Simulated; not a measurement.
# S_Se in CdSe (F-43m), charge 0

Wanted: the geometry of S_Se at charge 0 in CdSe (F-43m), and the states that it brings. We take a cell of 54 host atoms with 1 Se taken out and 1 S put in.

Method: plane-wave PAW DFT, r2SCAN; relaxation and single points of a defect supercell.

## 1. Set-up

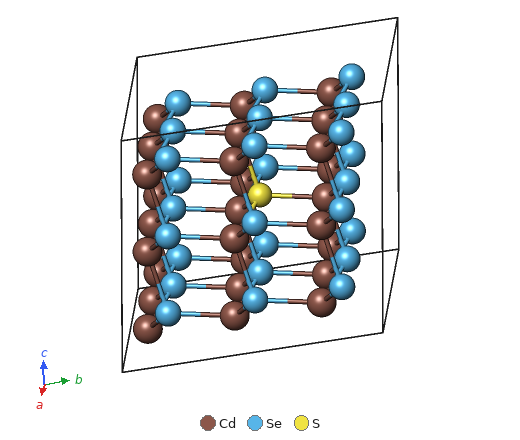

Start, viewed slightly off an axis; cadmium brown, selenium blue, sulfur yellow.

The cell holds 54 atoms: 27 Cd, 26 Se and 1 S. Cell: a = 13.013 Å, b = 13.013 Å, c = 13.013 Å, α = 60.0°, β = 60.0°, γ = 60.0°. It derives from CdSe (space group F-43m). Nearest the centre at fractional (0.417, 0.417, 0.417): S28 at 0.00 Å, Cd27 at 2.66 Å, Cd45 at 2.66 Å, Cd33 at 2.66 Å, Cd29 at 2.66 Å, Se26 at 4.34 Å, Se24 at 4.34 Å, Se22 at 4.34 Å.

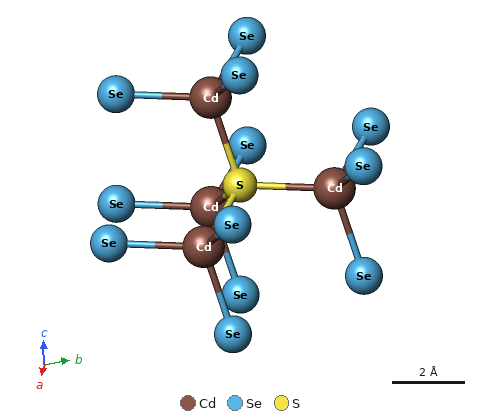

The atoms within 5 Å of the centre.

Known beforehand: the electronic dielectric constant, 8.43, and the static one, 12.20, computed on the host (DFPT, PBEsol, on the r2SCAN cell), and a cell off the functional's own equilibrium shifts the ionic part.

The cell's shortest repeat is 13.0 Å.

## 2. Relaxation, r2SCAN

Random displacements of about 0.05 Å break the site symmetry at the start, so that the relaxation can reach a distorted minimum if there is one. Forces are taken at one point at (¼, ¼, ¼).

q0.relax/input.yaml

```yaml
crystal:
  lattice:
    - [0.0, 9.20141056, 9.20141056]
    - [9.20141056, 0.0, 9.20141056]
    - [9.20141056, 9.20141056, 0.0]
  atoms:
    - { symbol: Cd, position: [0.0, 0.0, 0.0] }
    - { symbol: Se, position: [0.08333333, 0.08333333, 0.08333333] }
    - { symbol: Cd, position: [0.0, 0.0, 0.33333333] }
    - { symbol: Se, position: [0.08333333, 0.08333333, 0.41666667] }
    - { symbol: Cd, position: [0.0, 0.0, 0.66666667] }
    - { symbol: Se, position: [0.08333333, 0.08333333, 0.75] }
    - { symbol: Cd, position: [0.0, 0.33333333, 0.0] }
    - { symbol: Se, position: [0.08333333, 0.41666667, 0.08333333] }
    - { symbol: Cd, position: [0.0, 0.33333333, 0.33333333] }
    - { symbol: Se, position: [0.08333333, 0.41666667, 0.41666667] }
    - { symbol: Cd, position: [0.0, 0.33333333, 0.66666667] }
    - { symbol: Se, position: [0.08333333, 0.41666667, 0.75] }
    - { symbol: Cd, position: [0.0, 0.66666667, 0.0] }
    - { symbol: Se, position: [0.08333333, 0.75, 0.08333333] }
    - { symbol: Cd, position: [0.0, 0.66666667, 0.33333333] }
    - { symbol: Se, position: [0.08333333, 0.75, 0.41666667] }
    - { symbol: Cd, position: [0.0, 0.66666667, 0.66666667] }
    - { symbol: Se, position: [0.08333333, 0.75, 0.75] }
    - { symbol: Cd, position: [0.33333333, 0.0, 0.0] }
    - { symbol: Se, position: [0.41666667, 0.08333333, 0.08333333] }
    - { symbol: Cd, position: [0.33333333, 0.0, 0.33333333] }
    - { symbol: Se, position: [0.41666667, 0.08333333, 0.41666667] }
    - { symbol: Cd, position: [0.33333333, 0.0, 0.66666667] }
    - { symbol: Se, position: [0.41666667, 0.08333333, 0.75] }
    - { symbol: Cd, position: [0.33333333, 0.33333333, 0.0] }
    - { symbol: Se, position: [0.41666667, 0.41666667, 0.08333333] }
    - { symbol: Cd, position: [0.33333333, 0.33333333, 0.33333333] }
    - { symbol: S, position: [0.41666667, 0.41666667, 0.41666667] }
    - { symbol: Cd, position: [0.33333333, 0.33333333, 0.66666667] }
    - { symbol: Se, position: [0.41666667, 0.41666667, 0.75] }
    - { symbol: Cd, position: [0.33333333, 0.66666667, 0.0] }
    - { symbol: Se, position: [0.41666667, 0.75, 0.08333333] }
    - { symbol: Cd, position: [0.33333333, 0.66666667, 0.33333333] }
    - { symbol: Se, position: [0.41666667, 0.75, 0.41666667] }
    - { symbol: Cd, position: [0.33333333, 0.66666667, 0.66666667] }
    - { symbol: Se, position: [0.41666667, 0.75, 0.75] }
    - { symbol: Cd, position: [0.66666667, 0.0, 0.0] }
    - { symbol: Se, position: [0.75, 0.08333333, 0.08333333] }
    - { symbol: Cd, position: [0.66666667, 0.0, 0.33333333] }
    - { symbol: Se, position: [0.75, 0.08333333, 0.41666667] }
    - { symbol: Cd, position: [0.66666667, 0.0, 0.66666667] }
    - { symbol: Se, position: [0.75, 0.08333333, 0.75] }
    - { symbol: Cd, position: [0.66666667, 0.33333333, 0.0] }
    - { symbol: Se, position: [0.75, 0.41666667, 0.08333333] }
    - { symbol: Cd, position: [0.66666667, 0.33333333, 0.33333333] }
    - { symbol: Se, position: [0.75, 0.41666667, 0.41666667] }
    - { symbol: Cd, position: [0.66666667, 0.33333333, 0.66666667] }
    - { symbol: Se, position: [0.75, 0.41666667, 0.75] }
    - { symbol: Cd, position: [0.66666667, 0.66666667, 0.0] }
    - { symbol: Se, position: [0.75, 0.75, 0.08333333] }
    - { symbol: Cd, position: [0.66666667, 0.66666667, 0.33333333] }
    - { symbol: Se, position: [0.75, 0.75, 0.41666667] }
    - { symbol: Cd, position: [0.66666667, 0.66666667, 0.66666667] }
    - { symbol: Se, position: [0.75, 0.75, 0.75] }
  host:
    repeats: [3, 3, 3]
    atoms:
      - { symbol: Cd, position: [0.0, 0.0, 0.0] }
      - { symbol: Se, position: [0.25, 0.25, 0.25] }
basis:
  ecutwfc: 500
  xc_grid: 2
hamiltonian:
  xc: r2scan
  pseudopotentials: { kind: paw, paw: { folder: soft_1 } }
kpoints:
  mp_grid: { grid: [1, 1, 1], shift: [0.25, 0.25, 0.25] }
scf:
  occupations: { method: fixed }
  max_iter: 100
output:
  forces: true
  charged_corrections:
    epsilon: 8.43
    static_epsilon: 12.2
    defect_position: [0.416667, 0.416667, 0.416667]
relax:
  f_tol: 0.02
  max_steps: 80
  random_displacement: { amplitude: 0.05, seed: 5053 }
checkpoint:
  write: "../q0.relax.run"
  compress: false
  write_wavefunctions: true
  write_every: 100000
```

Started as:

```
$ dft run input.yaml --threads 32 --pin off --max-ram 56524MiB --backend cuda --events-out ev --progress --plain --runs-dir out --max-vram 78GiB
```

The log of the run:

```text
Engine: dft, aarch64-unknown-linux-gnu
[...]
Pseudopotential: Cd, paw, valence charge 20, recommended cutoff 500 eV (meta_gga), soft_1/Cd.paw
Pseudopotential: Se, paw, valence charge 16, recommended cutoff 500 eV (meta_gga), soft_1/Se.paw
Pseudopotential: S, paw, valence charge 6, recommended cutoff 500 eV (meta_gga), soft_1/S.paw
Functional definition: r2SCAN
[...]
Crystal: 54 atoms, lattice volume = 1558.092 Å³
Basis set: ecut = 500 eV, 39597 PW (Γ), exchange–correlation on 192×192×192 points (8 copies of the dense FFT grid, shifted against one another)
Bands: 578, of which v1, the nominal top of the filled ones, is band 481 counted from 1 (480 counted from 0)
[...]
k-points: 1
[...]
SCF 1 converged in 8 iterations: F = -366618.695228 eV  dr2 = 5.44e-6
[...]
relax step   1: F+E_penalty+E_count = -366618.69522811 eV  Δ(F+E_penalty+E_count) = +0.000e0 eV  max|allowed force component| = 5.391e-1 eV/Å  Δτ_max = 0.0000 Å  (8 SCF iters, dr2 threshold 1.00e-5 eV [...]
[...]
SCF iter   2: F=—  HF=-366618.897943 eV  |F-HF|=—  |Δ(HF+E_count)|=    5.85e0  Δρ=5.00e-3  dr2=1.97e-1  dr2_τ=1.51e-2  ethr=1.66e-4  ⟨swp⟩=3.0  Hψ=982  notcnv=0  defer=95
[...]
SCF iter   7: F=-366618.943382 eV  HF=-366618.943385 eV  |F-HF|=3.49e-6  |Δ(HF+E_count)|=   3.79e-5  Δρ=2.92e-5  dr2=1.41e-5  dr2_τ=6.44e-7  ethr=1.89e-9  ⟨swp⟩=2.0  Hψ=1926  notcnv=0
[...]
relax step   4: F+E_penalty+E_count = -366619.15498275 eV  Δ(F+E_penalty+E_count) = -1.401e-3 eV  max|allowed force component| = 9.734e-3 eV/Å  Δτ_max = 0.0095 Å  (8 SCF iters, accepted)
[...]
SCF 5 converged in 2 iterations: F = -366619.154983 eV  dr2 = 5.61e-10
[...]
SCF converged after 2 iterations
[...]
--- Relaxed structure (4 steps of the walk, 4 accepted, 0 SCFs on fresh bases) ---
[...]
```

It took 7.9 s on 1 × NVIDIA GB200 with 32 threads of Arm Neoverse V2, shared host; peak memory 2.8 GiB; 21 s of CPU time.

The steps of the relaxation:

```
step  energy less that of the first step (eV)  largest force component (eV/Å)
   1                                   0.0000                          0.5391
   2                                  -0.2482                          0.4110
   3                                  -0.4584                          0.0327
   4                                  -0.4598                          0.0097
```

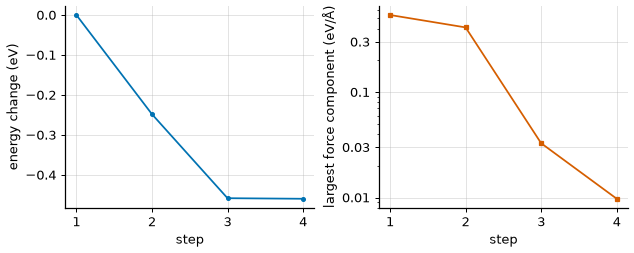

Energy and largest force along the relaxation.

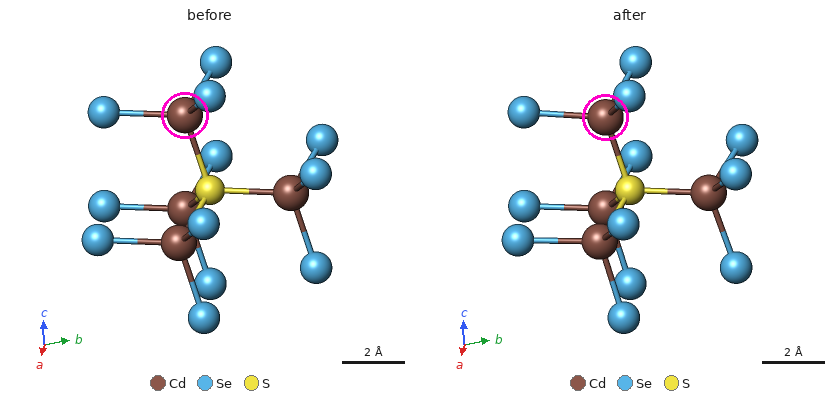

Before and after: the atoms that start within 5 Å of the centre. Cd29, which moves most, is ringed if it is among them.

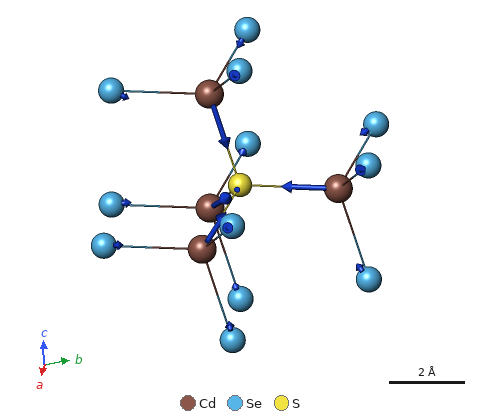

Displacements in the relaxation from the typed sites near the centre, exaggerated, the mean shift taken out; the longest in the cell stands for 0.09 Å.

The atoms that moved most (Å, from the sites as typed, ahead of the random displacement, the mean shift of all atoms taken out):

```
atom      dx      dy      dz  length
Cd29  -0.050  -0.048   0.051   0.086
Cd27   0.048   0.048   0.052   0.085
Cd33  -0.048   0.047  -0.048   0.082
Cd45   0.049  -0.047  -0.044   0.081
Se34  -0.019  -0.012  -0.016   0.028
Se30  -0.016  -0.016  -0.015   0.027
Se46  -0.012  -0.015  -0.017   0.025
Se12  -0.017   0.005   0.008   0.020
```

The largest force component ends at 0.0097 eV/Å, within the tolerance of 0.02 eV/Å. The energy fell by 0.46 eV, counted from the randomly displaced start.

Neighbours of S28 at the end:

```
atom  distance (Å)
Cd27         2.564
Cd29         2.574
Cd33         2.576
Cd45         2.577
Se22         4.315
Se10         4.317
Se34         4.318
Se44         4.318
Se26         4.319
Se16         4.320
Se32         4.320
Se40         4.320
Se46         4.321
Se12         4.321
Se30         4.322
Se24         4.322
```

## 3. Single point on the relaxed structure

The relaxed structure is kept and the sampling changed to a 2×2×2 shifted mesh. This run also reports how far each state near the gap is spread.

The sampling is now a 2×2×2 shifted mesh.

q0.point/input.yaml

```yaml
crystal:
  checkpoint: "../q0.relax.run"
  host: checkpoint
basis:
  ecutwfc: 500
  xc_grid: 2
hamiltonian:
  xc: r2scan
  pseudopotentials: { kind: paw, paw: { folder: soft_1 } }
kpoints:
  mp_grid: { grid: [2, 2, 2], shift: [0.5, 0.5, 0.5] }
scf:
  occupations: { method: fermi_dirac, width: 0.01 }
  max_iter: 100
output:
  forces: true
  eigenvalues: true
  charged_corrections:
    epsilon: 8.43
    static_epsilon: 12.2
    defect_position: [0.416667, 0.416667, 0.416667]
  eigenstates: { localisation: true }
  populations: true
  band_densities: [{ bands: [v1, v1] }, { bands: [c1, c1] }]
  write_density: true
  write_potential: true
  volumetric_format: npy
checkpoint:
  read: "../q0.relax.run"
  write: "../q0.point.run"
  compress: false
  write_wavefunctions: false
  write_every: 100000
```

The log of the run:

```text
crystal.checkpoint: the structure is that of <dir>, a `relax` run, at its step 4: its result, under r2scan at a charge of 0 e; 54 atoms read, 0 with a starting moment; crystal.structure_sha256 for thi [...]
[...]
Crystal: 54 atoms, lattice volume = 1558.092 Å³
Basis set: ecut = 500 eV, 39597 PW (Γ), exchange–correlation on 192×192×192 points (8 copies of the dense FFT grid, shifted against one another)
Bands: 578, of which v1, the nominal top of the filled ones, is band 481 counted from 1 (480 counted from 0)
[...]
SCF iter   2: F=—  HF=-366621.306955 eV  |F-HF|=—  |Δ(HF+E_count)|=   2.24e-3  Δρ=8.20e-4  dr2=1.38e-2  dr2_τ=2.18e-4  ethr=5.72e-6  ⟨swp⟩=2.0  Hψ=3005  notcnv=0
[...]
SCF iter   4: F=—  HF=-366621.297502 eV  |F-HF|=—  |Δ(HF+E_count)|=   1.70e-2  Δρ=8.82e-5  dr2=1.51e-4  dr2_τ=2.90e-6  ethr=9.15e-8  ⟨swp⟩=2.0  Hψ=3804  notcnv=0
SCF iter   5: F=—  HF=-366621.316334 eV  |F-HF|=—  |Δ(HF+E_count)|=   1.88e-2  Δρ=1.83e-5  dr2=7.70e-6  dr2_τ=4.42e-7  ethr=1.57e-8  ⟨swp⟩=2.0  Hψ=3284  notcnv=0
[...]
SCF 1 converged in 7 iterations: F = -366621.316337 eV  dr2 = 3.18e-8
[...]
SCF converged after 7 iterations
[...]
--- Löwdin populations: 54 sites ---
[...]
spilling = 0.004975 (of n_electrons = 962.000000)
--- Band densities, each state counted as filled ---
[...]
```

The job ended after 8.7 s (1 × NVIDIA GB200 with 32 threads; peak memory 3.7 GiB; 80 s of CPU time).

Under r2SCAN at a 2×2×2 shifted mesh the largest force component on this structure is 0.03 eV/Å.

From eigenstates.tsv, first k-point; energies on the run's zero. The participation number counts the atoms that a state is spread over, of 54; bands count from 0.

```
spin  band  energy (eV)  occupation  participation  largest share on  share
both   475        6.011        2.00           32.7               Se4   0.06
both   476        6.027        2.00           33.9              Se24   0.04
both   477        6.191        2.00           38.3               Se2   0.04
both   478        6.192        2.00           38.3              Se44   0.04
both   479        6.520        2.00           37.4              Se50   0.03
both   480        6.520        2.00           37.4              Se14   0.03
both   481        8.148        0.00           53.4              Cd29   0.02
both   482        9.282        0.00           52.2              Cd29   0.03
both   483        9.438        0.00           51.2              Cd13   0.03
both   484        9.655        0.00           35.7              Cd27   0.09
both   485        9.690        0.00           44.6              Cd11   0.04
```

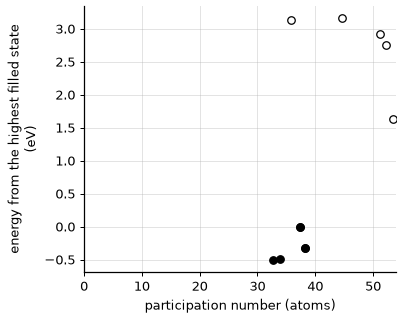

States next to the filling edge at the first k-point: energy against spread. Filled marks are occupied, open marks empty.

Under r2SCAN at the first k-point of a 2×2×2 shifted mesh, the highest filled state is spread over 37 of 54 atoms, and the lowest empty one, 1.63 eV above it, is spread over 53 of 54 atoms.

## 4. Outcome

```yaml
charge: 0
total_moment: none, the run has no spin polarisation
energy_gained_in_the_first_finished_relaxation_of_this_state_as_set_up: 0.46 eV, from the randomly displaced start
largest_displacement_from_the_ideal_sites: 0.09 Å
neighbours_of_s28: Cd 2.56, Cd 2.57, Cd 2.58, Cd 2.58, Se 4.31, Se 4.32, Se 4.32, Se 4.32, Se 4.32, Se 4.32, Se 4.32, Se 4.32, Se 4.32, Se 4.32 Å
move_of_s28_off_its_site: 0.01 Å
highest_filled_state_at_the_first_k_point: spread over 37 of 54 atoms
lowest_empty_state_at_the_first_k_point: 1.63 eV above it, spread over 53 of 54 atoms
```

In words: At charge 0 the cell relaxes by 0.46 eV from its start (a figure that depends in part on that start) in its first finished relaxation; after the last one (r2SCAN) atoms stand up to 0.09 Å from the ideal sites; at the first k-point the highest filled state is spread over 37 of 54 atoms and the lowest empty one lies 1.63 eV above it. place-levels (r2SCAN) holds charge 0 at 0 μB, and puts (+1/0) at 0.00 eV (with band filling) and (0/−1) at 1.04 eV (with band filling) above the valence top, with a gap of 1.03 eV. The energy fell by 0.460 eV from the randomly displaced start; against the sites as typed, Cd29 ends farthest off, by 0.09 Å, once the mean shift is taken out. Keep in mind: r2SCAN makes the gap too small and tends to spread out bound carriers; spin–orbit coupling, which can matter with heavy atoms, is left out.

[Logs are printed without paths, hosts, clocks, repeated set-up lines and the standing remarks that a program may print on its own settings, such as how far it seeks lower states.]

[Hosts, paths, dates, database ids (printed as entryN), source tags and the programs' standing remarks are cut or masked in the printed files.]

[A defect's name tells the site on which it was built; relaxed atoms can leave that site.]

[For some hosts the program warned that the k-mesh of the response run may be too coarse for force constants and the static dielectric constant; such warnings are not shown here.]
